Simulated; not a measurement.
# Free energy of BAs against volume

BAs in the cubic space group F4̄3m. Phonons at six volumes (LDA) give the vibrational free energy that is added to the static energy. Triangles mark the minima; the curves are shifted so that they don't overlap.

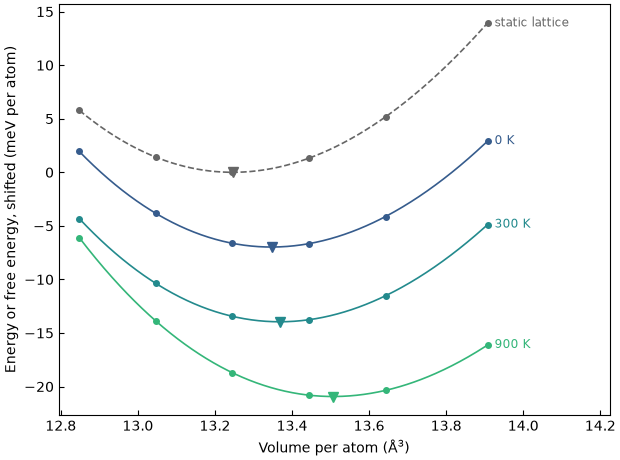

Zero-point vibrations alone move the best volume from 13.25 to 13.35 Å³ per atom, by 0.76 %. At 900 K the minimum lies at 13.51 Å³, 1.2 % above that at 0 K. Where phonons soften on expansion, a larger volume gains entropy, and with temperature that outweighs the elastic cost.

Unless a measurement is named, the values are calculated.

Measured cost: 1.7 min on 4 threads of Arm Neoverse V2, shared host (DFPT phonons, LDA, BAs, 2 atoms, k-mesh 12×12×12, cutoff 420 eV, q-mesh 4×4×4).
